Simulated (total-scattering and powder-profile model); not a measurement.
# EuMg: how vibrations blur the distances

EuMg, cubic, space group Pm3̄m (No. 221), with a = 4.041 Å (computed by DFT). G(r) was computed for X-rays from the same positions with three strengths of thermal motion, and cut at Q = 18 Å⁻¹.

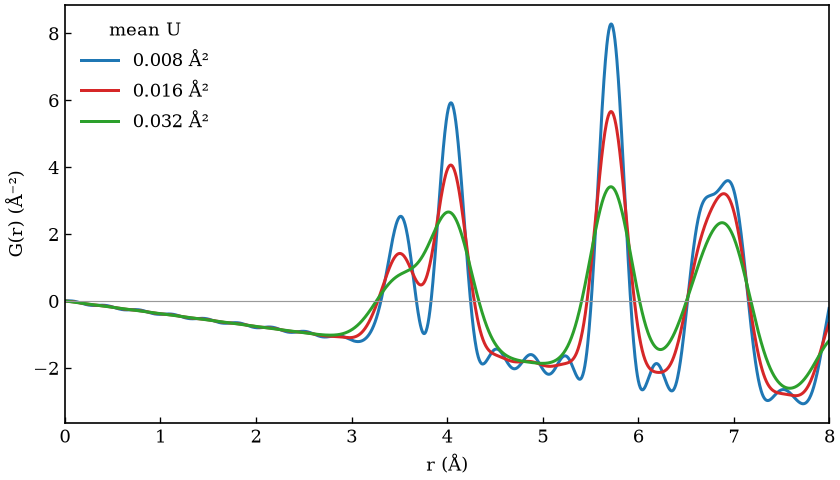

The highest peak shown, at 5.72 Å, sinks from 8.3 to 3.4 Å⁻² as the mean square displacement of the atoms (along one direction) goes from 0.008 to 0.032 Å². A pair's distance spreads by the displacements of both atoms, so its peak has the variance Uᵢ + Uⱼ; the number of pairs, and with it the area, stays. In this model the atoms move independently. Real neighbours move partly together, which keeps the first peaks sharper. The structure is taken as given: this run doesn't tell whether it is the form that the compound takes at room conditions.
